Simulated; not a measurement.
**CH2Li: single-point calculation**

System: CH2Li, multiplicity 2, SMILES [Li][CH2].
Method: UKS PBE-D4/def2-TZVPP.

The geometry is a minimum found at another level. The geometry comes from this level: PBE0-D4/def2-TZVP.

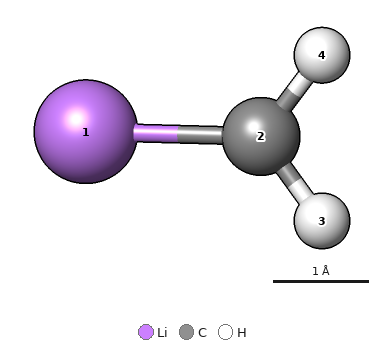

**Figure 1.** The input geometry (ball-and-stick view, seen at a tilt; atoms are numbered from 1 in the order of the input). Sticks mark near contacts.

Key numbers

| quantity | value |
| --- | --- |
| outcome | converged |
| total energy | −1269.8466 eV |
| mean-field energy | −1269.8185 eV |
| dispersion energy | −0.0281 eV |
| ⟨S²⟩ | 0.753 |
| SCF solution under orbital rotations | stable |
| hardware | 2 threads of Arm Neoverse V1, 23 GiB of memory available, shared host |
| wall time | 1.6 s (CPU time 2.4 s) |
| peak memory | 0.11 GiB |

Input
```yaml
crystal:
  periodic: [false, false, false]
  atoms:
    - {symbol: Li, position_ang: [-1.454663, 0.809103, -0.584422]}
    - {symbol: C, position_ang: [0.119389, -0.066360, 0.048001]}
    - {symbol: H, position_ang: [0.281652, -1.149390, 0.151587]}
    - {symbol: H, position_ang: [1.053622, 0.406658, 0.384834]}
basis:
  gaussian: {orbitals: def2-TZVPP}
magnetization: {spin_polarized: true, initial_magnetization: 1}
hamiltonian: {xc: pbe, dispersion: d4}
```

Run as:
```bash
dft run in.yaml --threads 2 --pin off --events-out ev --progress --plain --max-ram 4352MiB
```

Output
```
Functional definition: PBE
  name "PBE"
  cite "Perdew, Burke & Ernzerhof, Phys. Rev. Lett. 77, 3865 (1996) doi:10.1103/PhysRevLett.77.3865"
  parent pbe
  parameter kappa = 0.804
  parameter beta = 0.06672455060314922
  exchange = pbe_x(kappa = kappa, mu = beta*pi^2/3)
  correlation = pbe_c(beta = beta)
443 factors; their error is unknown
mean field evaluation 1: about -1261.7240 eV, gradient 3.9e1 eV
mean field evaluation 2: about -1218.5413 eV, gradient 6.2e1 eV
mean field evaluation 4: about -1269.8069 eV, gradient 1.7e0 eV
mean field evaluation 8: about -1269.8245 eV, gradient 1.1e-2 eV
mean field evaluation 16: about -1265.4124 eV, gradient 1.4e1 eV
mean field -1269.81844163 eV, -46.6649670162 hartree, gradient 6.7e-5 eV, S^2 0.753233; 1 other end points of the search recorded, 0 dependent functions left out
reference -1269.81849105 eV, -46.6649688321 hartree; 6, 5 occupied and 72, 73 virtual orbitals, 443 factors
Total energy: -1269.84657977 eV, -46.6660010735 hartree
```
